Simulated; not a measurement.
**BeBH₃ (singlet): correlated methods under varied settings at distance Be2–H5 = 1.048 Å**

What do other methods and options give for BeBH₃ (singlet) at this geometry, and how long do they take?

Computed with an electronic-structure code, Gaussian basis. Level: the settings change from run to run.

38 further runs of the same task are left out: 22 for a known fault of the program, 13 that didn't finish, 3 set aside as unsound or not needed. Runs told in other sessions of the task aren't counted.

### Step 1. The geometry

The geometry derives from a PBE0/def2-TZVP stationary point (not a proven minimum). One bond is set to the value named and the two fragments are kept rigid.

5 atoms, charge 0, spin multiplicity 1.

Atoms are counted from 1 here; the program's logs count them from 0.

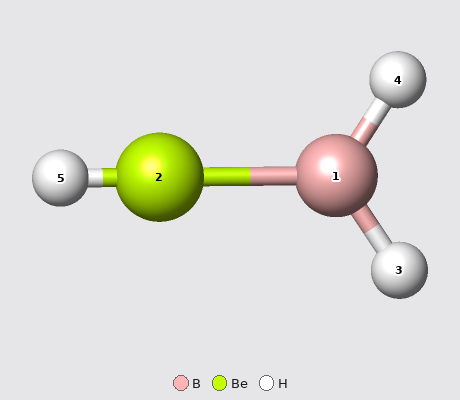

The geometry (boron pink, beryllium green, hydrogen white); atoms are numbered from 1 in the order of the file.

As a file:

```xyz
5
BBeH3
B     0.00000    0.00000    0.80936
Be    0.00000    0.00000   -1.06380
H     0.00000    1.00318    1.47121
H     0.00000   -1.00318    1.47121
H     0.00000    0.00000   -2.11180
```

### Step 2. MRCISD+Q(relaxed)(8,6)/6-31G

Contents of in.yaml:

```yaml
crystal:
  periodic: [false, false, false]
  atoms:
    - {symbol: B, position_ang: [0.000000, 0.000000, 0.809358]}
    - {symbol: Be, position_ang: [0.000000, 0.000000, -1.063803]}
    - {symbol: H, position_ang: [0.000000, 1.003181, 1.471214]}
    - {symbol: H, position_ang: [0.000000, -1.003180, 1.471214]}
    - {symbol: H, position_ang: [0.000000, 0.000000, -2.111803]}
basis:
  gaussian: {orbitals: 6-31G}
correlation: {method: fic_mrcisd_q_relaxed, electrons: outside_noble_gas, active_space: {window: {electrons: 8, orbitals: 6}}}
scf: {lower_state_search: off}
```

On the command line:

```
dft run in.yaml --threads 1 --pin off --events-out ev --progress --plain --max-ram 2393MiB
```

The log of the run:

```text
Functional definition: HF
  name "HF"
  cite "Fock, Z. Phys. 61, 126 (1930) doi:10.1007/BF01340294"
  parent pbe
  exchange = exact_x
  correlation = 0
these checks for a lower state are left out or cut short: stability, starts, cluster_reference, orbital_swaps, neighbouring_geometries, increment
347 factors; integrals over basis functions are off by at most 2.5e-4 eV
mean field evaluation 1: about -1113.5517 eV, gradient 1.1e1 eV
mean field evaluation 2: about -1113.5438 eV, gradient 1.1e1 eV
mean field evaluation 4: about -1114.1867 eV, gradient 2.5e-1 eV
mean field evaluation 8: about -1114.1868 eV, gradient 1.2e-4 eV
mean field -1114.18677332 eV, -40.9456086965 hartree, gradient 2.8e-6 eV, S^2 0.000000; 0 other end points of the search recorded, 0 dependent functions left out
reference -1114.18677332 eV, -40.9456086965 hartree; 6, 6 occupied and 18, 18 virtual orbitals, 347 factors
state -1114.99285309 eV, -40.9752315816 hartree
contracted CI cycle   1: correlation 0.00000000 eV, 0.0000000000 hartree, residual 9.01e0 eV
contracted CI cycle   2: correlation -1.61713795 eV, -0.0594287234 hartree, residual 2.40e0 eV
contracted CI cycle   3: correlation -1.72481886 eV, -0.0633859241 hartree, residual 8.52e-1 eV
contracted CI cycle   4: correlation -1.74058439 eV, -0.0639652963 hartree, residual 3.95e-1 eV
contracted CI cycle   5: correlation -1.74411172 eV, -0.0640949234 hartree, residual 1.50e-1 eV
contracted CI cycle   6: correlation -1.74469362 eV, -0.0641163080 hartree, residual 8.11e-2 eV
contracted CI cycle   7: correlation -1.74483613 eV, -0.0641215452 hartree, residual 3.70e-2 eV
contracted CI cycle   8: correlation -1.74486962 eV, -0.0641227760 hartree, residual 1.89e-2 eV
contracted CI cycle   9: correlation -1.74487750 eV, -0.0641230656 hartree, residual 8.81e-3 eV
contracted CI cycle  10: correlation -1.74487924 eV, -0.0641231293 hartree, residual 4.07e-3 eV
contracted CI cycle  11: correlation -1.74487953 eV, -0.0641231399 hartree, residual 1.70e-3 eV
contracted CI cycle  12: correlation -1.74487958 eV, -0.0641231420 hartree, residual 6.27e-4 eV
state -1114.99285309 eV, -40.9752315816 hartree; corrected -1116.81819842 eV, -41.0423117852 hartree
state -1114.88032592 eV, -40.9710962847 hartree
contracted CI cycle   1: correlation -0.00000000 eV, -0.0000000000 hartree, residual 9.46e0 eV
contracted CI cycle   2: correlation -1.71298564 eV, -0.0629510610 hartree, residual 2.39e0 eV
contracted CI cycle   3: correlation -1.83026132 eV, -0.0672608630 hartree, residual 8.81e-1 eV
contracted CI cycle   4: correlation -1.84591385 eV, -0.0678360829 hartree, residual 4.15e-1 eV
contracted CI cycle   5: correlation -1.84987165 eV, -0.0679815291 hartree, residual 1.66e-1 eV
contracted CI cycle   6: correlation -1.85052601 eV, -0.0680055764 hartree, residual 8.09e-2 eV
contracted CI cycle   7: correlation -1.85068851 eV, -0.0680115484 hartree, residual 3.78e-2 eV
contracted CI cycle   8: correlation -1.85072117 eV, -0.0680127486 hartree, residual 1.89e-2 eV
contracted CI cycle   9: correlation -1.85072909 eV, -0.0680130397 hartree, residual 8.98e-3 eV
contracted CI cycle  10: correlation -1.85073103 eV, -0.0680131110 hartree, residual 3.77e-3 eV
contracted CI cycle  11: correlation -1.85073132 eV, -0.0680131214 hartree, residual 1.44e-3 eV
contracted CI cycle  12: correlation -1.85073136 eV, -0.0680131231 hartree, residual 5.80e-4 eV
state -1114.88032592 eV, -40.9710962847 hartree; corrected -1116.81917942 eV, -41.0423478364 hartree
state -1114.88032592 eV, -40.9710962847 hartree; corrected -1116.81917942 eV, -41.0423478364 hartree
WARN: the results are in doubt because another end's mean lies 0.113 eV lower, and its corrected mean 0.001 eV higher
Total energy: -1116.81917942 eV, -41.0423478364 hartree
In doubt: another end's mean lies 0.113 eV lower, and its corrected mean 0.001 eV higher
Checks for a lower state left out: stability, starts, cluster_reference, orbital_swaps, neighbouring_geometries, increment
```

Run time: 0.99 s. Hardware: 1 thread of AMD EPYC 9B14, shared host.

From the report: 225 determinants; active occupations 2.00, 2.00, 1.99, 1.98, 0.02, 0.02. The program marks this result as in doubt; its last lines say why.

### Step 3. BCCD(T) on RHF/6-31G*

in.yaml: that of step 2 with these lines changed.

```diff
@@ -9,4 +9,6 @@
 basis:
-  gaussian: {orbitals: 6-31G}
-correlation: {method: fic_mrcisd_q_relaxed, electrons: outside_noble_gas, active_space: {window: {electrons: 8, orbitals: 6}}}
+  gaussian: {orbitals: "6-31G*"}
+magnetization: {spin_polarized: false}
+correlation: {method: bccd_t, electrons: outside_noble_gas, diis_vectors: 4}
+accuracy: high
 scf: {lower_state_search: off}
```

Launched as before.

The log of the run:

```text
Functional definition: HF
  name "HF"
  cite "Fock, Z. Phys. 61, 126 (1930) doi:10.1007/BF01340294"
  parent pbe
  exchange = exact_x
  correlation = 0
these checks for a lower state are left out or cut short: stability, starts, cluster_reference, orbital_swaps, neighbouring_geometries, increment
749 factors; integrals over basis functions are off by at most 3.1e-9 eV
mean field evaluation 1: about -1113.8516 eV, gradient 1.2e1 eV
mean field evaluation 2: about -1113.8506 eV, gradient 1.2e1 eV
mean field evaluation 4: about -1114.5587 eV, gradient 2.6e-1 eV
mean field evaluation 8: about -1114.5587 eV, gradient 4.8e-4 eV
mean field -1114.55870349 eV, -40.9592768783 hartree, gradient 2.8e-8 eV, S^2 0.000000; 0 other end points of the search recorded, 0 dependent functions left out
2 core orbitals not correlated: weight in the atoms' cores, before any rotation towards them, 1.000 or more for the frozen orbitals, at most 0.000 for the correlated occupied ones
reference -1114.55870349 eV, -40.9592768783 hartree; 4, 4 occupied and 30, 30 virtual orbitals, 749 factors
second order -2.82100815 eV of doubles, -0.00000000 eV of singles
cycle   1  -3.35680733 eV  change   -5.4e-1 eV  update   5.5e-2
cycle   2  -3.55415419 eV  change   -2.0e-1 eV  update   2.0e-2
cycle   3  -3.56285599 eV  change   -8.7e-3 eV  update   5.7e-3
cycle   4  -3.56174755 eV  change    1.1e-3 eV  update   2.0e-3
cycle   5  -3.56186421 eV  change   -1.2e-4 eV  update   7.1e-4
cycle   6  -3.56198405 eV  change   -1.2e-4 eV  update   2.6e-4
cycle   7  -3.56203632 eV  change   -5.2e-5 eV  update   9.6e-5
cycle   8  -3.56202003 eV  change    1.6e-5 eV  update   3.6e-5
cycle   9  -3.56202140 eV  change   -1.4e-6 eV  update   1.1e-5
cycle  10  -3.56202075 eV  change    6.5e-7 eV  update   4.1e-6
cycle  11  -3.56202087 eV  change   -1.2e-7 eV  update   1.7e-6
cycle  12  -3.56202109 eV  change   -2.3e-7 eV  update   7.7e-7
cycle  13  -3.56202124 eV  change   -1.5e-7 eV  update   3.3e-7
cycle  14  -3.56202138 eV  change   -1.4e-7 eV  update   1.7e-7
cycle  15  -3.56202140 eV  change   -1.5e-8 eV  update   8.8e-8
cycle  16  -3.56202143 eV  change   -3.3e-8 eV  update   3.9e-8
cycle  17  -3.56202145 eV  change   -2.1e-8 eV  update   2.4e-8
cycle  18  -3.56202145 eV  change    3.2e-9 eV  update   1.3e-8
cycle  19  -3.56202152 eV  change   -7.3e-8 eV  update   9.2e-8
cycle  20  -3.56202156 eV  change   -4.0e-8 eV  update   3.5e-8
cycle  21  -3.56202158 eV  change   -1.3e-8 eV  update   1.1e-8
cycle  22  -3.56202158 eV  change   -3.1e-9 eV  update   3.9e-9
cycle  23  -3.56202158 eV  change  -6.1e-10 eV  update   1.4e-9
cycle  24  -3.56202158 eV  change  -3.7e-11 eV  update  3.6e-10
perturbative correction -0.07235335 eV, -0.0026589364 hartree
Total energy: -1118.19307842 eV, -41.0928376933 hartree
Checks for a lower state left out: stability, starts, cluster_reference, orbital_swaps, neighbouring_geometries, increment
```

Run time: 0.57 s. Hardware: 1 thread of AMD EPYC 9B14, shared host.

From the report: correlation -3.6344 eV; largest double amplitude 0.06.

### Step 4. BCCD on UHF/6-31G

in.yaml: that of step 3 with these lines changed.

```diff
@@ -9,6 +9,6 @@
 basis:
-  gaussian: {orbitals: "6-31G*"}
-magnetization: {spin_polarized: false}
-correlation: {method: bccd_t, electrons: outside_noble_gas, diis_vectors: 4}
+  gaussian: {orbitals: 6-31G, point_charges: [{charge: -0.50, position_ang: [2.874, -0.366, 0.092]}]}
+magnetization: {spin_polarized: true, initial_magnetization: 0}
+correlation: {method: bccd, electrons: outside_noble_gas}
 accuracy: high
-scf: {lower_state_search: off}
+output: {forces: true}
```

Launched as before.

The log of the run:

```text
Functional definition: HF
  name "HF"
  cite "Fock, Z. Phys. 61, 126 (1930) doi:10.1007/BF01340294"
  parent pbe
  exchange = exact_x
  correlation = 0
588 factors; integrals over basis functions are off by at most 3.9e-9 eV
mean field evaluation 1: about -1113.7964 eV, gradient 7.8e0 eV
mean field evaluation 2: about -1113.7887 eV, gradient 7.8e0 eV
mean field evaluation 4: about -1114.4512 eV, gradient 1.9e-1 eV
mean field evaluation 8: about -1114.4515 eV, gradient 9.2e-5 eV
mean field evaluation 16: about -1114.4618 eV, gradient 4.3e-2 eV
mean field evaluation 32: about -1113.0409 eV, gradient 4.9e0 eV
mean field evaluation 64: about -1111.2801 eV, gradient 1.2e-3 eV
mean field -1114.45145078 eV, -40.9553354139 hartree, gradient 8.5e-9 eV, S^2 0.000000; 4 other end points of the search recorded, 0 dependent functions left out
determinant -1114.45145078 eV, -40.9553354139 hartree, with singles and doubles -1117.02006763 eV, -41.0497303419 hartree
determinant -1111.28013737 eV, -40.8387917955 hartree, with singles and doubles -1114.03297027 eV, -40.9399565386 hartree
2 core orbitals not correlated: weight in the atoms' cores, before any rotation towards them, 1.000 or more for the frozen orbitals, at most 0.000 for the correlated occupied ones
reference -1114.45145078 eV, -40.9553354139 hartree; 4, 4 occupied and 18, 18 virtual orbitals, 588 factors
second order -1.95266527 eV of doubles, -0.00000000 eV of singles
cycle   1  -2.56843725 eV  change    1.8e-4 eV  update   1.1e-3
cycle   2  -2.56818782 eV  change    2.5e-4 eV  update   2.3e-4
cycle   3  -2.56812922 eV  change    5.9e-5 eV  update   9.7e-5
cycle   4  -2.56811795 eV  change    1.1e-5 eV  update   3.6e-5
cycle   5  -2.56812190 eV  change   -4.0e-6 eV  update   1.3e-5
cycle   6  -2.56812610 eV  change   -4.2e-6 eV  update   4.3e-6
cycle   7  -2.56812899 eV  change   -2.9e-6 eV  update   1.5e-6
cycle   8  -2.56812933 eV  change   -3.3e-7 eV  update   6.0e-7
cycle   9  -2.56812901 eV  change    3.1e-7 eV  update   3.2e-7
cycle  10  -2.56812891 eV  change    9.9e-8 eV  update   1.4e-7
cycle  11  -2.56812891 eV  change    3.8e-9 eV  update   4.6e-8
cycle  12  -2.56812891 eV  change    2.4e-9 eV  update   2.1e-8
cycle  13  -2.56812891 eV  change   -1.2e-9 eV  update   1.3e-8
cycle  14  -2.56812890 eV  change    1.3e-8 eV  update   9.2e-8
cycle  15  -2.56812886 eV  change    3.6e-8 eV  update   3.6e-8
cycle  16  -2.56812886 eV  change    1.9e-9 eV  update   9.3e-9
cycle  17  -2.56812886 eV  change    1.2e-9 eV  update   2.8e-9
cycle  18  -2.56812886 eV  change  -1.2e-10 eV  update  8.5e-10
the calculation of the forces begins
Total energy: -1117.01957964 eV, -41.0497124087 hartree
Atom 0 at     0.000000     0.000000     0.809358 Å, force     0.054613    -0.025613    -0.192291 eV/Å
Atom 1 at     0.000000     0.000000    -1.063803 Å, force     0.277639    -0.059751     8.746655 eV/Å
Atom 2 at     0.000000     1.003181     1.471214 Å, force     0.014720     0.291517     0.195807 eV/Å
Atom 3 at     0.000000    -1.003180     1.471214 Å, force    -0.031719    -0.265973     0.156512 eV/Å
Atom 4 at     0.000000     0.000000    -2.111803 Å, force    -0.085515     0.014354    -8.866076 eV/Å
Dipole moment:     0.140875    -0.020659    -0.048602 e Å
```

Wall time 1.2 s (1 thread of AMD EPYC 9B14, shared host).

From the report: ⟨S²⟩ of the determinant 0.000 (pure singlet: 0.00); correlation -2.5681 eV; largest double amplitude 0.05.

(Part 1 of 2 ends here.)
